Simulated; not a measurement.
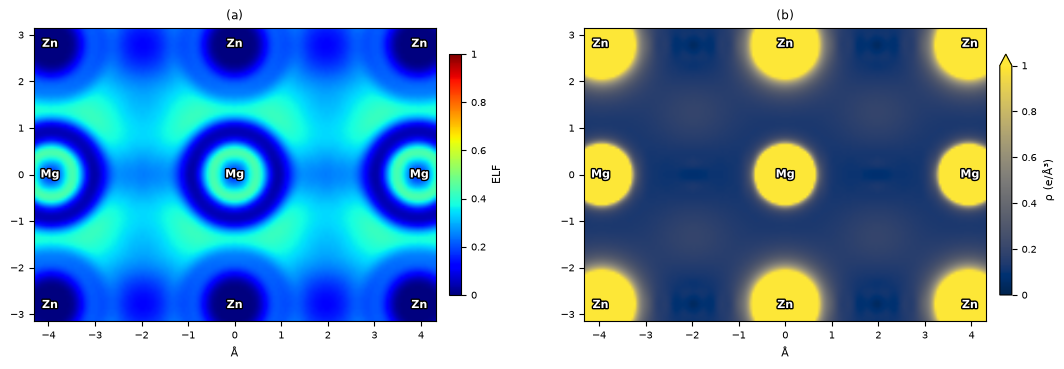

Figure. MgZn3. (a) electron localisation function; (b) valence electron density on the (110) plane of the conventional cell.

Space group Pm-3m; a structure from a database of computed crystals, not necessarily the ambient phase.

Method: DFT LDA, plane waves, PAW.

The density is the valence pseudo-density of a PAW calculation; it isn't the true density close to the nuclei.

Describe what can be read from this map.

- The section cuts through Mg and Zn sites.
- Mg–Zn (2.80 Å): the density is about 0.16 e/Å³ at the midpoint, with its minimum of 0.13 e/Å³ about 1.1 Å from Mg; the ELF is about 0.40 at the midpoint.
- Between the atoms the lowest density in this plane is 0.04 e/Å³.

Does the calculation give a band gap?

It is gapless in this calculation (a metal or semimetal).

The run behind this (4 atoms in its input) took 6 s on one thread of Arm Neoverse V1. The host was shared, so the time is rough. The program was a development build.
